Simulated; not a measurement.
# LiF (Fm-3m): V_F-H, q = 0

Aim: the structure, spin and electronic states of V_F-H in LiF (Fm-3m) with charge 0. The model is a cell of 54 host atoms with 1 F taken out and 1 H put in.

Calculated with an electronic-structure code; plane-wave PAW DFT, PBEsol; relaxation and single points of a defect supercell.

### Step 1. Set-up

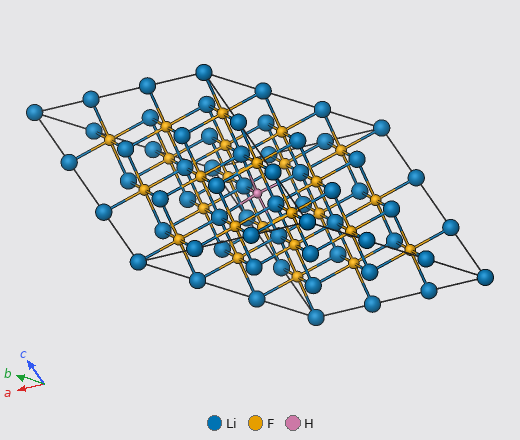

Start, viewed from a free direction; lithium blue, fluorine orange, hydrogen pink. Bonds to atoms that aren't drawn are left out. Some periodic images of atoms are drawn too.

The cell holds 54 atoms: 27 Li, 26 F and 1 H. Cell: a = 8.499 Å, b = 8.499 Å, c = 8.499 Å, α = 60.0°, β = 60.0°, γ = 60.0°. It derives from LiF (space group Fm-3m). Nearest the centre at fractional (0.500, 0.500, 0.500): H54 at 0.34 Å, Li28 at 2.00 Å, Li34 at 2.00 Å, Li32 at 2.00 Å, Li44 at 2.00 Å, Li46 at 2.00 Å, Li50 at 2.00 Å, F12 at 2.83 Å.

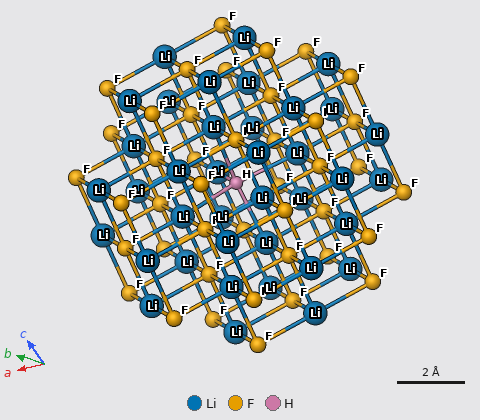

The atoms within 5 Å of the centre.

Known beforehand: the electronic dielectric constant, 2.09, and the static one, 9.46, from a response run on this crystal (DFPT, PBEsol) at that run's own cell.

The cell's shortest repeat is 8.5 Å.

### Step 2. Relaxation, PBEsol

Each atom starts 0.05 Å or so off its site in a random direction: a symmetric start keeps its symmetry, and would miss off-centre moves and Jahn–Teller distortions. Forces are taken at one point at (¼, ¼, ¼).

Input file q0.relax/input.yaml:

```yaml
crystal:
  lattice:
    - [0.0, 6.00988155, 6.00988155]
    - [6.00988155, 0.0, 6.00988155]
    - [6.00988155, 6.00988155, 0.0]
  atoms:
    - { symbol: Li, position: [0.0, 0.0, 0.0] }
    - { symbol: F, position: [0.16666667, 0.16666667, 0.16666667] }
    - { symbol: Li, position: [0.0, 0.0, 0.33333333] }
    - { symbol: F, position: [0.16666667, 0.16666667, 0.5] }
    - { symbol: Li, position: [0.0, 0.0, 0.66666667] }
    - { symbol: F, position: [0.16666667, 0.16666667, 0.83333333] }
    - { symbol: Li, position: [0.0, 0.33333333, 0.0] }
    - { symbol: F, position: [0.16666667, 0.5, 0.16666667] }
    - { symbol: Li, position: [0.0, 0.33333333, 0.33333333] }
    - { symbol: F, position: [0.16666667, 0.5, 0.5] }
    - { symbol: Li, position: [0.0, 0.33333333, 0.66666667] }
    - { symbol: F, position: [0.16666667, 0.5, 0.83333333] }
    - { symbol: Li, position: [0.0, 0.66666667, 0.0] }
    - { symbol: F, position: [0.16666667, 0.83333333, 0.16666667] }
    - { symbol: Li, position: [0.0, 0.66666667, 0.33333333] }
    - { symbol: F, position: [0.16666667, 0.83333333, 0.5] }
    - { symbol: Li, position: [0.0, 0.66666667, 0.66666667] }
    - { symbol: F, position: [0.16666667, 0.83333333, 0.83333333] }
    - { symbol: Li, position: [0.33333333, 0.0, 0.0] }
    - { symbol: F, position: [0.5, 0.16666667, 0.16666667] }
    - { symbol: Li, position: [0.33333333, 0.0, 0.33333333] }
    - { symbol: F, position: [0.5, 0.16666667, 0.5] }
    - { symbol: Li, position: [0.33333333, 0.0, 0.66666667] }
    - { symbol: F, position: [0.5, 0.16666667, 0.83333333] }
    - { symbol: Li, position: [0.33333333, 0.33333333, 0.0] }
    - { symbol: F, position: [0.5, 0.5, 0.16666667] }
    - { symbol: Li, position: [0.33333333, 0.33333333, 0.33333333] }
    - { symbol: Li, position: [0.33333333, 0.33333333, 0.66666667] }
    - { symbol: F, position: [0.5, 0.5, 0.83333333] }
    - { symbol: Li, position: [0.33333333, 0.66666667, 0.0] }
    - { symbol: F, position: [0.5, 0.83333333, 0.16666667] }
    - { symbol: Li, position: [0.33333333, 0.66666667, 0.33333333] }
    - { symbol: F, position: [0.5, 0.83333333, 0.5] }
    - { symbol: Li, position: [0.33333333, 0.66666667, 0.66666667] }
    - { symbol: F, position: [0.5, 0.83333333, 0.83333333] }
    - { symbol: Li, position: [0.66666667, 0.0, 0.0] }
    - { symbol: F, position: [0.83333333, 0.16666667, 0.16666667] }
    - { symbol: Li, position: [0.66666667, 0.0, 0.33333333] }
    - { symbol: F, position: [0.83333333, 0.16666667, 0.5] }
    - { symbol: Li, position: [0.66666667, 0.0, 0.66666667] }
    - { symbol: F, position: [0.83333333, 0.16666667, 0.83333333] }
    - { symbol: Li, position: [0.66666667, 0.33333333, 0.0] }
    - { symbol: F, position: [0.83333333, 0.5, 0.16666667] }
    - { symbol: Li, position: [0.66666667, 0.33333333, 0.33333333] }
    - { symbol: F, position: [0.83333333, 0.5, 0.5] }
    - { symbol: Li, position: [0.66666667, 0.33333333, 0.66666667] }
    - { symbol: F, position: [0.83333333, 0.5, 0.83333333] }
    - { symbol: Li, position: [0.66666667, 0.66666667, 0.0] }
    - { symbol: F, position: [0.83333333, 0.83333333, 0.16666667] }
    - { symbol: Li, position: [0.66666667, 0.66666667, 0.33333333] }
    - { symbol: F, position: [0.83333333, 0.83333333, 0.5] }
    - { symbol: Li, position: [0.66666667, 0.66666667, 0.66666667] }
    - { symbol: F, position: [0.83333333, 0.83333333, 0.83333333] }
    - { symbol: H, position: [0.527894, 0.472106, 0.527894] }
  host:
    repeats: [3, 3, 3]
    atoms:
      - { symbol: Li, position: [0.0, 0.0, 0.0] }
      - { symbol: F, position: [0.5, 0.5, 0.5] }
basis:
  ecutwfc: 420
  xc_grid: 2
hamiltonian:
  xc: pbesol
  pseudopotentials: { kind: paw, paw: { folder: soft_1 }, xc_functional: pbe }
kpoints:
  mp_grid: { grid: [1, 1, 1], shift: [0.25, 0.25, 0.25] }
scf:
  occupations: { method: fixed }
  max_iter: 100
output:
  forces: true
  charged_corrections:
    epsilon: 2.09
    static_epsilon: 9.46
    defect_position: [0.5, 0.5, 0.5]
relax:
  f_tol: 0.02
  max_steps: 80
  random_displacement: { amplitude: 0.05, seed: 2976 }
checkpoint:
  write: "../q0.relax.run"
  compress: false
  write_wavefunctions: true
  write_every: 100000
```

Run with:

```sh
$ dft run input.yaml --threads 4 --pin off --max-ram 7536MiB --backend cpu --events-out ev --progress --plain --runs-dir out
```

Numbers of over 12 decimals in the logs are rounded to 6 here.

Output:

```text
[... repeated set-up lines and file paths are left out, and long positions are rounded to six places ...]
Engine: dft, aarch64-unknown-linux-gnu
Pseudopotentials: kind: paw
Pseudopotential: Li, paw, valence charge 3, recommended cutoff 420 eV (normal), soft_1/Li.paw
Pseudopotential: F, paw, valence charge 7, recommended cutoff 420 eV (normal), soft_1/F.paw
Pseudopotential: H, paw, valence charge 1, recommended cutoff 420 eV (normal), soft_1/H.paw
Functional definition: PBEsol
  exchange = pbesol_x
  correlation = pbesol_c
Crystal: 54 atoms, lattice volume = 434.138 Å³
Basis set: ecut = 420 eV, 8441 PW (Γ), exchange–correlation on 120×120×120 points (8 copies of the dense FFT grid, shifted against one another)
Bands: 186, of which v1, the nominal top of the filled ones, is band 132 counted from 1 (131 counted from 0)
Symmetry: 1 space group operations
k-points: 1
Non-local potential: Li, projectors of the file, l = 0: 3, l = 1: 2, l = 2: 1
Non-local potential: F, projectors of the file, l = 0: 2, l = 1: 2, l = 2: 1
Non-local potential: H, projectors of the file, l = 0: 2, l = 1: 1
PAW form: soft (Blöchl's): semilocal exchange-correlation on the pseudo side does not see the compensation charge
PAW frozen core: F, regenerated for the run's functional, and the local potential with it (the file was generated under x = pbe(κ = 0.804, μ = 0.219515), c = pbe(β = 0.066725))
PAW one-centre angular grid: Li, 110 points (default); XC on 64 Gauss nodes
PAW one-centre angular grid: F, 110 points (default); XC on 64 Gauss nodes
PAW one-centre angular grid: H, 110 points (default); XC on 64 Gauss nodes
Initial density: superposition of atomic densities (chi_scale 0.1, normalization cell, long waves kept (reshape's long-wave potential 0.38 eV rms))
Initial wavefunctions: pseudopotential atomic-orbital guess
Functional: x = pbesol(κ = 0.804, μ = 0.123457), c = pbesol(β = 0.046)
SCF iter   1: F=—  HF=-26389.221083 eV  |F-HF|=—  |Δ(HF+E_count)|=         —  Δρ=6.93e-2  dr2=1.48e1  ethr=3.10e-3  ⟨swp⟩=4.0  Hψ=562  notcnv=0  defer=50
preconditioner: auto → Resta (q_TF=auto, 2.511 Å⁻¹)  ε∞=2.8  [insulator: Δε(μ)=7.515 eV  Ē_g=19.318 eV  n_scr=112 (ndim 8)  ℏωp=25.8 eV  f_vac=0.000  ε∞_Penn≈2.8]
SCF iter   2: F=—  HF=-26388.896644 eV  |F-HF|=—  |Δ(HF+E_count)|=   3.24e-1  Δρ=3.55e-2  dr2=3.68e0  ethr=3.10e-3  ⟨swp⟩=2.0  Hψ=253  notcnv=0  defer=50
SCF iter   3: F=—  HF=-26389.281964 eV  |F-HF|=—  |Δ(HF+E_count)|=   3.85e-1  Δρ=1.39e-2  dr2=6.25e-1  ethr=1.40e-3  ⟨swp⟩=3.0  Hψ=302  notcnv=0  defer=50
SCF iter   4: F=—  HF=-26389.245820 eV  |F-HF|=—  |Δ(HF+E_count)|=   3.61e-2  Δρ=2.69e-3  dr2=2.01e-2  ethr=2.37e-4  ⟨swp⟩=2.0  Hψ=242  notcnv=0  defer=51
SCF iter   5: F=—  HF=-26389.258505 eV  |F-HF|=—  |Δ(HF+E_count)|=   1.27e-2  Δρ=8.04e-4  dr2=1.63e-3  ethr=7.63e-6  ⟨swp⟩=2.0  Hψ=271  notcnv=0  defer=52
SCF iter   6: F=—  HF=-26389.258604 eV  |F-HF|=—  |Δ(HF+E_count)|=   9.88e-5  Δρ=2.69e-4  dr2=2.03e-4  ethr=6.17e-7  ⟨swp⟩=2.0  Hψ=241  notcnv=0  defer=52
SCF iter   7: F=—  HF=-26389.258606 eV  |F-HF|=—  |Δ(HF+E_count)|=   1.49e-6  Δρ=4.87e-5  dr2=1.12e-5  ethr=7.70e-8  ⟨swp⟩=2.0  Hψ=217  notcnv=0  defer=52
SCF iter   8: F=-26389.258610 eV  HF=-26389.258611 eV  |F-HF|=1.51e-7  |Δ(HF+E_count)|=   4.80e-6  Δρ=1.57e-5  dr2=9.87e-7  ethr=3.79e-9  ⟨swp⟩=3.0  Hψ=454  notcnv=0
SCF 1 converged in 8 iterations: F = -26389.258610 eV  dr2 = 9.87e-7
  greatest PAW one-centre occupation: 1.000 electrons in one spin orbital (limit 2), on the Li atom at site 45 (counted from 0), in its partial waves of l = 0
relax step   1: F+E_penalty+E_count = -26389.25861044 eV  Δ(F+E_penalty+E_count) = +0.000e0 eV  max|allowed force component| = 1.402e0 eV/Å  Δτ_max = 0.0000 Å  (8 SCF iters, dr2 threshold 1.00e-5 eV, accepted)
[... the SCF cycles and remarks between the steps are left out from here to the last step ...]
relax step   2: F+E_penalty+E_count = -26389.57745440 eV  Δ(F+E_penalty+E_count) = -3.188e-1 eV  max|allowed force component| = 4.488e-1 eV/Å  Δτ_max = 0.1981 Å  (5 SCF iters, dr2 threshold 1.00e-4 eV, accepted)
relax step   3: F+E_penalty+E_count = -26389.75318983 eV  Δ(F+E_penalty+E_count) = -1.757e-1 eV  max|allowed force component| = 3.338e-2 eV/Å  Δτ_max = 0.1135 Å  (5 SCF iters, dr2 threshold 1.26e-5 eV, accepted)
SCF iter   1: F=—  HF=-26389.753645 eV  |F-HF|=—  |Δ(HF+E_count)|=         —  Δρ=6.41e-4  dr2=1.04e-3  ethr=3.77e-6  ⟨swp⟩=5.0  Hψ=344  notcnv=0  defer=52
SCF iter   2: F=—  HF=-26389.753852 eV  |F-HF|=—  |Δ(HF+E_count)|=   2.07e-4  Δρ=3.41e-4  dr2=3.27e-4  ethr=3.93e-7  ⟨swp⟩=1.0  Hψ=194  notcnv=0  defer=52
SCF iter   3: F=—  HF=-26389.753930 eV  |F-HF|=—  |Δ(HF+E_count)|=   7.74e-5  Δρ=6.56e-5  dr2=1.11e-5  ethr=1.24e-7  ⟨swp⟩=2.0  Hψ=252  notcnv=0  defer=45
SCF iter   4: F=—  HF=-26389.754071 eV  |F-HF|=—  |Δ(HF+E_count)|=   1.41e-4  Δρ=2.17e-5  dr2=1.25e-6  ethr=4.22e-9  ⟨swp⟩=2.0  Hψ=239  notcnv=0  defer=45
SCF iter   5: F=-26389.754071 eV  HF=-26389.754071 eV  |F-HF|=1.75e-8  |Δ(HF+E_count)|=   5.66e-7  Δρ=4.86e-6  dr2=6.57e-8  ethr=3.79e-11  ⟨swp⟩=2.0  Hψ=574  notcnv=0
SCF 4 converged in 5 iterations: F = -26389.754071 eV  dr2 = 6.57e-8
relax step   4: F+E_penalty+E_count = -26389.75407134 eV  Δ(F+E_penalty+E_count) = -8.815e-4 eV  max|allowed force component| = 2.332e-3 eV/Å  Δτ_max = 0.0075 Å  (5 SCF iters, accepted)
NSCF: frozen V_eff on 1 k-points
the band table was solved once a step of the walk had ended and its energy, with any forces and stress, was formed, with the checks that follow a solve (893 applications of the Hamiltonian). They found nothing against the state; [...]
SCF converged after 5 iterations
Free energy (F): -26389.754071 eV
Harris-Foulkes:  -26389.754071 eV  (|F-HF|=1.75e-8)
Internal energy: -26389.754071 eV  (E = F + TS)
E sigma→0 (E₀):  -26389.754071 eV
Fermi energy:    2.992290 eV
--- Per-component energies (eV) ---
  E_band       = -3136.742172
  E_kinetic    = 5637.981566
  E_local      = -17340.583865  (includes V_loc(G=0)·N_el)
  E_nonlocal   = 1753.172764
  E_hartree    = 6030.433500
  E_xc         = -2250.070267
  E_vxc        = -2906.963391  (∫ρ·V_xc dr)
  E_paw        = -5766.973142  (= ΣΔE_a)
  E_vpaw       = -2341.254042  (= ΣTr[D̂ρ^β])
  E_aug_tail   = 0.024954  (compensation charges beyond the density's cutoff)
  E_ewald      = -14454.843089
  E_core_change = 1.103509  (= ΣΔE_core)
  E_smearing   = -0.000000  (= −TS)
  E_closure    = 0.000000  (closes the sum)
  Σ components = -26389.754071   (vs F -26389.754071, Δ=0.00e0)
--- Forces (eV/Å), atoms counted from 1 ---
  atom   1  Li     0.00014230     0.00020880    -0.00007330
  atom   2  F     -0.00013448    -0.00030779     0.00025618
  [... 7 atoms left out ...]
  atom  10  F     -0.00050638     0.00019894     0.00040023
  [... 13 atoms left out ...]
  atom  24  F     -0.00011788    -0.00106478     0.00100060
  [... 3 atoms left out ...]
  atom  28  Li     0.00005350    -0.00022756    -0.00227817
  [... 2 atoms left out ...]
  atom  31  F     -0.00008713     0.00089889    -0.00039755
  atom  32  Li    -0.00007724    -0.00172583    -0.00008458
  [... 1 atom left out ...]
  atom  34  Li     0.00233293     0.00016289     0.00005260
  [... 9 atoms left out ...]
  atom  44  Li    -0.00200677    -0.00015061    -0.00022423
  [... 1 atom left out ...]
  atom  46  Li     0.00003931     0.00155069     0.00025456
  [... 3 atoms left out ...]
  atom  50  Li     0.00021240     0.00035329     0.00184560
  [... 3 atoms left out ...]
  atom  54  H     -0.00013376    -0.00062885     0.00009463
  max |Σ_I F_I| component: 3.41e-5 eV/Å
--- Band table (eV) ---
  k-point 0: bands = ["-39.3268", "-39.2981", "-39.2867", "-39.2866", [... 178 left out ...] "18.2764", "18.2765", "18.6554", "19.0225"]
--- Relaxed structure (4 steps of the walk, 4 accepted, 0 SCFs on fresh bases) ---
  F+E_penalty+E_count = -26389.75407134 eV   max|allowed force component| = 2.332e-3 eV/Å
  atoms:
    - { symbol: Li, position: [6.011704612495652e-5, -0.000343, 0.001436] }
    - { symbol: F, position: [0.166678, 0.166269, 0.168090] }
    [... 7 atoms left out ...]
    - { symbol: F, position: [0.166618, 0.499615, 0.501419] }
    [... 13 atoms left out ...]
    - { symbol: F, position: [0.500060, 0.166173, 0.834939] }
    [... 3 atoms left out ...]
    - { symbol: Li, position: [0.332587, 0.332157, 0.668761] }
    [... 2 atoms left out ...]
    - { symbol: F, position: [0.500050, 0.833107, 0.167998] }
    - { symbol: Li, position: [0.332563, 0.666969, 0.333958] }
    [... 1 atom left out ...]
    - { symbol: Li, position: [0.332762, 0.667131, 0.668931] }
    [... 9 atoms left out ...]
    - { symbol: Li, position: [0.667376, 0.332163, 0.333968] }
    [... 1 atom left out ...]
    - { symbol: Li, position: [0.667565, 0.332317, 0.668976] }
    [... 3 atoms left out ...]
    - { symbol: Li, position: [0.667557, 0.667144, 0.334133] }
    [... 3 atoms left out ...]
    - { symbol: H, position: [0.500077, 0.499626, 0.501487] }
```

Wall time 24 s (4 threads of Arm Neoverse N1, shared host); peak memory 0.78 GiB.

The steps of the relaxation:

```
step  energy less that of the first step (eV)  largest force component (eV/Å)
   1                                   0.0000                          1.4022
   2                                  -0.3188                          0.4488
   3                                  -0.4946                          0.0334
   4                                  -0.4955                          0.0023
```

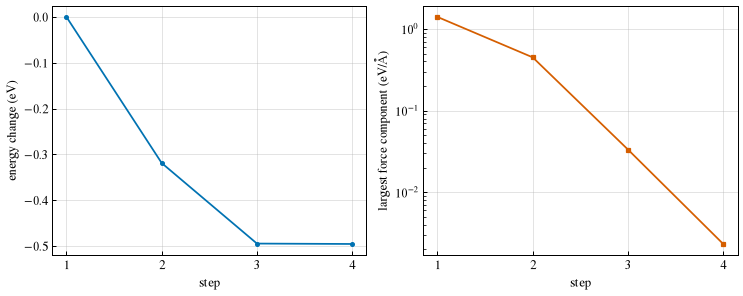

Energy and largest force along the relaxation.

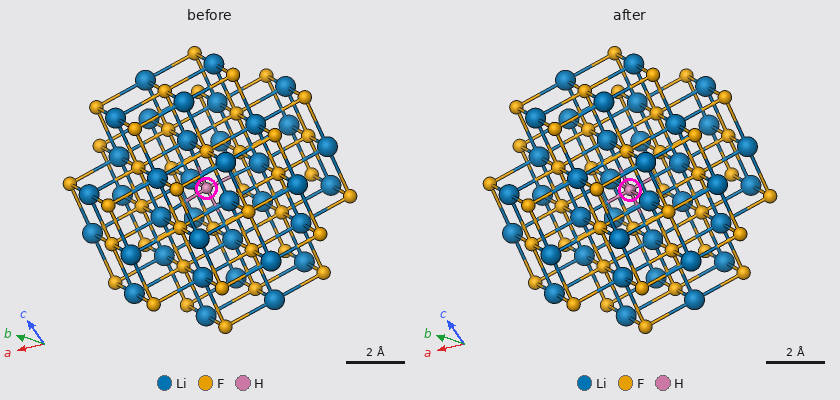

Before and after: the atoms that start within 5 Å of the centre. H54, which moves most, is ringed if it is among them.

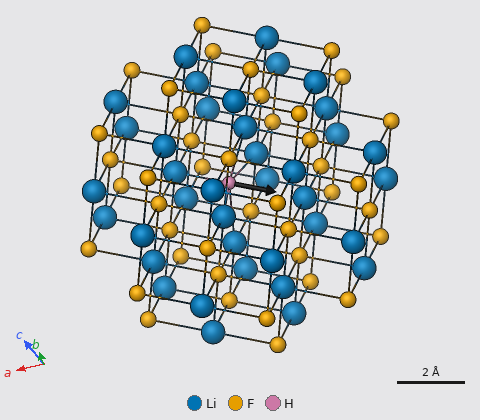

Displacements in the relaxation from the typed sites near the centre, exaggerated, the mean shift taken out; the longest in the cell stands for 0.33 Å.

The atoms that moved most (Å, from the sites as typed, ahead of the random displacement, the mean shift of all atoms taken out):

```
atom      dx      dy      dz  length
 H54   0.000  -0.329   0.000   0.329
Li46   0.001   0.016   0.001   0.016
Li50   0.001   0.007   0.010   0.012
Li34   0.010   0.007   0.001   0.012
Li44  -0.010   0.005  -0.001   0.011
Li28  -0.001   0.005  -0.010   0.011
Li48   0.002   0.008  -0.001   0.008
Li17  -0.001   0.008   0.002   0.008
```

The largest force component ends at 0.0023 eV/Å, within the tolerance of 0.02 eV/Å. The energy fell by 0.50 eV, counted from the randomly displaced start.

Neighbours of the ideal centre at the end:

```
atom  distance (Å)
 H54         0.012
Li32         2.004
Li44         2.007
Li50         2.012
Li28         2.015
Li34         2.020
Li46         2.023
 F26         2.823
 F31         2.826
 F43         2.828
 F10         2.829
 F22         2.831
 F16         2.832
 F39         2.836
 F33         2.838
 F45         2.840
```

Neighbours of the added atoms: H54: Li34 2.01, Li28 2.01, Li46 2.01 Å.

[end of part 1 of 2]

[Logs are printed without paths, hosts, clocks, repeated set-up lines and the standing remarks that a program may print on its own settings, such as how far it seeks lower states.]

[Hosts, paths, dates, database ids (printed as entryN), source tags and the programs' standing remarks are cut or masked in the printed files.]

[A defect's name tells the site on which it was built; relaxed atoms can leave that site.]

[For some hosts the program warned that the k-mesh of the response run may be too coarse for force constants and the static dielectric constant; such warnings are not shown here.]
